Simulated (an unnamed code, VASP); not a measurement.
## V4GeS8: VASP beside the unnamed code

Aim: how closely do two programs agree when they are given the same cell, functional and k mesh?

Main program and level: unnamed code; plane waves, with VASP 6.6.1 beside it; single point at PBE, DFT+U.

### Step 1. The structure

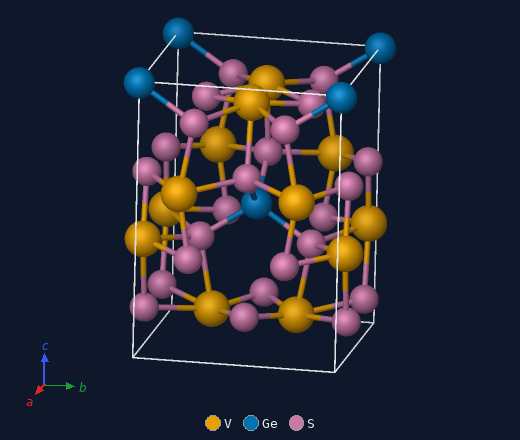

The cell as given, slightly off an axis (vanadium orange, germanium blue, sulfur pink). This picture shows the conventional cell, with its axes. Some periodic images of atoms are drawn too.

### Step 2. VASP: single point, PBE, DFT+U

With cell and atoms fixed, the geometry can't cause a difference; cores, projectors, grids and the points listed under the comparison can.

Lines of VASP's logs that name or quote its potential files are left out.

Input file INCAR:

```
SYSTEM = V4GeS8
PREC = Normal
ENCUT = 380
EDIFF = 1E-06
NELM = 150
ISMEAR = -1
SIGMA = 0.1
LREAL = .FALSE.
ALGO = Normal
GGA = PE
NBANDS = 73
ISPIN = 2
MAGMOM = 2 -2 2 -2 0 0 0 0 0 0 0 0 0
LDAU = .TRUE.
LDAUTYPE = 2
LDAUL = 2 -1 -1
LDAUU = 3.2 0 0
LDAUJ = 0 0 0
LDAUPRINT = 1
LASPH = .TRUE.
LMAXMIX = 4
LORBIT = 11
LWAVE = .FALSE.
LCHARG = .FALSE.
KPAR = 4
AMIX = 0.2
BMIX = 1E-04
AMIX_MAG = 0.8
BMIX_MAG = 1E-04
```

Input file POSCAR:

```
V4GeS8
1.0
   -3.4060540000      3.4727610000      4.8171830000
    3.4060540000     -3.4727610000      4.8171830000
    3.4060540000      3.4727610000     -4.8171830000
V Ge S
4 1 8
Direct
    0.3946100000      0.6035370000      0.7910730000
    0.8124640000      0.6035370000      0.2089270000
    0.3950290000      0.2006040000      0.8055750000
    0.3950290000      0.5894540000      0.1944250000
    0.9943470000      0.9943470000      0.0000000000
    0.6286950000      0.3750640000      0.7463690000
    0.6286950000      0.8823260000      0.2536310000
    0.1343830000      0.8628350000      0.7284520000
    0.1343830000      0.4059310000      0.2715480000
    0.1079480000      0.3690370000      0.7389110000
    0.6301260000      0.3690370000      0.2610890000
    0.5880270000      0.8630960000      0.7249310000
    0.1381650000      0.8630960000      0.2750690000
```

Input file KPOINTS:

```
Automatic mesh
0
Gamma
6 6 6
0 0 0
```

Potentials, in the order of the species: V_sv, Ge_d and S (PBE family, release 64).

Run with:

```sh
$ mpirun -np 4 vasp_std
```

Numbers of over 12 decimals in the logs are rounded to 6 here.

Output:

```text
[banner, memory and clock lines left out]
running    4 mpi-ranks, on    1 nodes
 distrk:  each k-point on    1 cores,    4 groups
 distr:  one band on    1 cores,    1 groups

 POSCAR found type information on POSCAR V GeS
 POSCAR found :  3 types and      13 ions
 LDA part: xc-table for (Slater+PW92), standard interpolation
 POSCAR, INCAR and KPOINTS ok, starting setup
 FFT: planning ... GRIDC
 FFT: planning ... GRID_SOFT
 FFT: planning ... GRID
 WAVECAR not read
 entering main loop
       N       E                     dE             d eps       ncg     rms          rms(c)
DAV:   1     0.130304071765E+04    0.13030E+04   -0.49659E+04 27743   0.177E+03
DAV:   2     0.962283097828E+02   -0.12068E+04   -0.11471E+04 20730   0.582E+02
DAV:   3    -0.708593344670E+02   -0.16709E+03   -0.15995E+03 24667   0.158E+02
DAV:   4    -0.819787543140E+02   -0.11119E+02   -0.10938E+02 24135   0.448E+01
DAV:   5    -0.823726710775E+02   -0.39392E+00   -0.39251E+00 25120   0.869E+00    0.480E+01
DAV:   6    -0.735758555135E+02    0.87968E+01   -0.52171E+01 25271   0.314E+01    0.233E+01
DAV:   7    -0.727795965512E+02    0.79626E+00   -0.91081E+00 25101   0.172E+01    0.206E+01
DAV:   8    -0.724645572325E+02    0.31504E+00   -0.55873E+00 26059   0.142E+01    0.171E+01
DAV:   9    -0.722903586966E+02    0.17420E+00   -0.36455E+00 23409   0.104E+01    0.795E+00
DAV:  10    -0.724449764254E+02   -0.15462E+00   -0.68320E-01 24223   0.473E+00    0.489E+00
DAV:  11    -0.724863043043E+02   -0.41328E-01   -0.24389E-01 24470   0.241E+00    0.220E+00
DAV:  12    -0.725342747222E+02   -0.47970E-01   -0.12217E-01 23554   0.139E+00    0.140E+00
DAV:  13    -0.725618524960E+02   -0.27578E-01   -0.65365E-02 23792   0.861E-01    0.988E-01
DAV:  14    -0.725764591784E+02   -0.14607E-01   -0.20152E-02 23352   0.431E-01    0.929E-01
[...]
DAV:  28    -0.726649286533E+02   -0.88493E-04   -0.10595E-03 24358   0.129E-01    0.313E-02
DAV:  29    -0.726649955391E+02   -0.66886E-04   -0.27982E-04 23791   0.644E-02    0.212E-02
DAV:  30    -0.726650240934E+02   -0.28554E-04   -0.36626E-05 25934   0.239E-02    0.135E-02
DAV:  31    -0.726650315726E+02   -0.74792E-05   -0.11688E-05 23311   0.177E-02    0.996E-03
DAV:  32    -0.726650386244E+02   -0.70519E-05   -0.28807E-05 23360   0.251E-02    0.798E-03
DAV:  33    -0.726650427310E+02   -0.41066E-05   -0.16382E-05 21520   0.169E-02    0.592E-03
DAV:  34    -0.726650451582E+02   -0.24272E-05   -0.39466E-06 16964   0.839E-03    0.385E-03
DAV:  35    -0.726650461433E+02   -0.98508E-06   -0.36888E-06 16394   0.814E-03
   1 F= -.72665046E+02 E0= -.72658297E+02  d E =-.134979E-01  mag=    -0.0000
```

Hardware: 4 MPI ranks of AMD EPYC 7R43 (Zen 3), shared host.

OUTCAR, selected parts (step 2):

```text
ion  position               nearest neighbor table
   1  0.395  0.604  0.791-   6 2.27   7 2.27  10 2.29  12 2.54   8 2.57   9 2.57   3 2.81   4 2.81
                             2 2.90
   2  0.812  0.604  0.209-   7 2.27   6 2.27  11 2.29  13 2.54   8 2.57   9 2.57   4 2.81   3 2.81
                             1 2.90
   3  0.395  0.201  0.806-  10 2.26  11 2.26   6 2.29   8 2.57  12 2.62  13 2.62   4 2.65   2 2.81
                             1 2.81
   4  0.395  0.589  0.194-  11 2.26  10 2.26   7 2.29   9 2.57  12 2.62  13 2.62   3 2.65   2 2.81
                             1 2.81
   5  0.994  0.994  0.000-   8 2.29   9 2.29  12 2.29  13 2.29
   6  0.629  0.375  0.746-   1 2.27   2 2.27   3 2.29
   7  0.629  0.882  0.254-   2 2.27   1 2.27   4 2.29
   8  0.134  0.863  0.728-   5 2.29   3 2.57   1 2.57   2 2.57
   9  0.134  0.406  0.272-   5 2.29   4 2.57   1 2.57   2 2.57
  10  0.108  0.369  0.739-   3 2.26   4 2.26   1 2.29
  11  0.630  0.369  0.261-   4 2.26   3 2.26   2 2.29
  12  0.588  0.863  0.725-   5 2.29   1 2.54   3 2.62   4 2.62
  13  0.138  0.863  0.275-   5 2.29   2 2.54   4 2.62   3 2.62

  LATTYP: Found a body centered orthorhombic cell.
 ALAT       =     6.8121080000
 B/A-ratio  =     1.0195848334
 C/A-ratio  =     1.4143002430

 Subroutine GETGRP returns: Found  4 space group operations
 (whereof  4 operations were pure point group operations)

The static configuration has the point symmetry C_2v.

 Found     68 irreducible k-points:

   k-points           NKPTS =     68   k-points in BZ     NKDIM =     68   number of bands    NBANDS=     73

   dimension x,y,z NGX =    36 NGY =   36 NGZ =   36
   dimension x,y,z NGXF=    72 NGYF=   72 NGZF=   72

   ENCUT  =  380.0 eV  27.93 Ry    5.28 a.u.  10.88 10.88 10.88*2*pi/ulx,y,z

   NELECT =     114.0000    total number of electrons

 k-points in reciprocal lattice and weights: Automatic mesh
   0.00000000  0.00000000  0.00000000       0.005
   0.16666667  0.00000000  0.00000000       0.019
   0.33333333 -0.00000000  0.00000000       0.019
   0.50000000  0.00000000 -0.00000000       0.009
  -0.00000000  0.16666667  0.00000000       0.019
   0.16666667  0.16666667  0.00000000       0.019
  -0.33333333  0.00000000  0.16666667       0.019
   0.33333333  0.16666667 -0.00000000       0.019
   0.50000000 -0.00000000  0.16666667       0.019
[...]
o =  0.7160  v =  0.0000  0.0000  0.0000  0.0000  0.0000  0.0115  0.6572 -0.0189  0.7090  0.2550      0.0000  0.0000  0.0000  0.0000  0.0000  0.0000  0.0000  0.0000  0.0000  0.0000
  o =  0.7763  v =  0.0000  0.0000  0.0000  0.0000  0.0000 -0.0026 -0.1952 -0.0757 -0.1676  0.9634      0.0000  0.0000  0.0000  0.0000  0.0000  0.0000  0.0000  0.0000  0.0000  0.0000

 average (electrostatic) potential at core
       1 -74.4927       2 -74.4927       3 -73.9996       4 -73.9996       5 -73.8274
       6 -84.8299       7 -84.8299       8 -85.4146       9 -85.4146      10 -84.6917
      11 -84.6917      12 -85.3182      13 -85.3182

 E-fermi :   6.5188

 spin component 1
 k-point     1 :       0.0000    0.0000    0.0000
  band No.  band energies     occupation
    ...
     53       5.1467      1.00000
     54       5.3471      0.99999
     55       5.6857      0.99976
     56       5.7169      0.99967
     57       6.0106      0.99383
     58       6.5291      0.47439
     59       7.0359      0.00565
     60       7.6325      0.00001
     61       7.9336      0.00000
     62       8.3180      0.00000
    ...

 k-point     2 :       0.1667    0.0000    0.0000
  band No.  band energies     occupation
    ...
     53       4.9682      1.00000
     54       5.2929      1.00000
     55       5.6521      0.99983
     56       5.7338      0.99961
     57       6.0615      0.98978
     58       6.7767      0.07054
     59       7.1247      0.00233
     60       7.6679      0.00001
     61       7.9809      0.00000
     62       8.3041      0.00000
    ...

 k-point     3 :       0.3333   -0.0000    0.0000
  band No.  band energies     occupation
    ...
     53       4.8973      1.00000
     54       5.3277      0.99999
     55       5.6692      0.99980
     56       5.7767      0.99940
     57       6.0956      0.98568
     58       7.1105      0.00269
     59       7.2460      0.00069
     60       7.7164      0.00001
     61       8.0403      0.00000
     62       8.3406      0.00000
    ...

 k-point     4 :       0.5000    0.0000   -0.0000
  band No.  band energies     occupation
    ...
     53       4.7685      1.00000
     54       5.3670      0.99999
     55       5.6812      0.99977
     56       5.7945      0.99929
     57       6.1022      0.98473
     58       7.2057      0.00104
     59       7.3169      0.00034
     60       7.7289      0.00001
     61       8.0322      0.00000
     62       8.3721      0.00000
    ...

 k-point     5 :      -0.0000    0.1667    0.0000
  band No.  band energies     occupation
    ...
     53       5.1499      1.00000
     54       5.2643      1.00000
     55       5.5679      0.99993
     56       5.8012      0.99924
     57       5.9911      0.99492
     58       6.7720      0.07364
     59       7.1398      0.00201
     60       7.6655      0.00001
     61       8.0021      0.00000
     62       8.2630      0.00000
    ...

 k-point     6 :       0.1667    0.1667    0.0000
  band No.  band energies     occupation
    ...
     53       4.9600      1.00000
     54       5.3042      0.99999
     55       5.5633      0.99993
     56       5.8074      0.99919
     57       6.0034      0.99426
     58       7.0902      0.00329
     59       7.2501      0.00067
     60       7.7023      0.00001
     61       8.0438      0.00000
     62       8.2920      0.00000
    ...

  Total       12.4785916     10.8710987      8.3281687      1.5112030      0.0000000      0.0000000
  in kB       87.7195899     76.4195472     58.5437499     10.6231624      0.0000000      0.0000000
  external PRESSURE =      74.2276290 kB  Pullay stress =       0.0000000 kB

  energy-cutoff  :      380.00
  volume of cell :      227.92
      direct lattice vectors                 reciprocal lattice vectors
    -3.406054000  3.472761000  4.817183000     0.000000000  0.143977659  0.103795102
     3.406054000 -3.472761000  4.817183000     0.146797438  0.000000000  0.103795102
     3.406054000  3.472761000 -4.817183000     0.146797438  0.143977659  0.000000000

 POSITION                                       TOTAL-FORCE (eV/Angst)
 -----------------------------------------------------------------------------------
      3.40605      2.02165      0.99751         0.082985     -1.693656      0.689251
      0.00000      1.45111      5.81470        -0.082985      1.693656      0.689251
      2.08161      3.47276     -1.01133        -2.387812     -0.597694     -0.971528
      1.32444     -0.00000      3.80585         2.387812      0.597694     -0.971528
      0.00000      0.00000      9.57990        -0.000000      0.000000     -0.085542
      1.67829      3.47276      1.23989        -0.902980      0.053987      0.505647
      1.72776      0.00000      6.05708         0.902980     -0.053987      0.505647
      4.96229      0.00000      1.29470         0.384384      0.030662     -0.199983
      1.84981      0.00000      1.29470        -0.384384     -0.030662     -0.199983
      3.40605      1.65936     -1.26175        -0.336217     -1.135256     -0.216685
     -0.00000      1.81340      3.55544         0.336217      1.135256     -0.216685
      3.40605      1.56226      3.49820        -0.024794      0.301892      0.236069
      3.40605     -1.56226      3.49820         0.024794     -0.301892      0.236069
 -----------------------------------------------------------------------------------
    total drift:                               -0.000016      0.000009      0.001608

  FREE ENERGIE OF THE ION-ELECTRON SYSTEM (eV)
  ---------------------------------------------------
  free  energy   TOTEN  =       -72.6650461433 eV

  energy  without entropy=      -72.6515482252  energy(sigma->0) =      -72.65829718

 total charge
# of ion       s       p       d       tot
------------------------------------------
    1        2.253   6.237   3.002  11.493
    2        2.253   6.237   3.002  11.493
    3        2.253   6.234   3.064  11.550
    4        2.253   6.234   3.064  11.550
    5        1.096   1.101  10.112  12.309
    6        1.359   2.423   0.000   3.782
    7        1.359   2.423   0.000   3.782
    8        1.339   2.388   0.000   3.727
    9        1.339   2.388   0.000   3.727
   10        1.359   2.425   0.000   3.784
   11        1.359   2.425   0.000   3.784
   12        1.341   2.379   0.000   3.719
   13        1.341   2.379   0.000   3.719
--------------------------------------------------
tot         20.903  45.272  22.245  88.420

 magnetization (x)
# of ion       s       p       d       tot
------------------------------------------
    1        0.013   0.014   1.358   1.385
    2       -0.013  -0.014  -1.358  -1.385
    3        0.020   0.018   1.685   1.723
    4       -0.020  -0.018  -1.685  -1.723
    5        0.000   0.000   0.000   0.000
    6       -0.001  -0.043   0.000  -0.044
    7        0.001   0.043   0.000   0.044
    8       -0.002  -0.014   0.000  -0.017
    9        0.002   0.014   0.000   0.017
   10       -0.002  -0.061   0.000  -0.062
   11        0.002   0.061   0.000   0.062
   12       -0.001  -0.015   0.000  -0.017
   13        0.001   0.015   0.000   0.017
--------------------------------------------------
tot          0.000   0.000   0.000   0.000

[... 6 further parts left out ...]
```

The run ends at a pressure of 7.42 GPa, with forces up to 2.6 eV/Å.

[end of part 1 of 2]

[Lines on the potential files, build, host, timing and source positions are cut from VASP's logs without a mark.]

[Logs are printed without paths, hosts, clocks, repeated set-up lines and the standing remarks that a program may print on its own settings, such as how far it seeks lower states.]

[Hosts, paths, dates, database ids (printed as entryN), source tags and the programs' standing remarks are cut or masked in the printed files.]
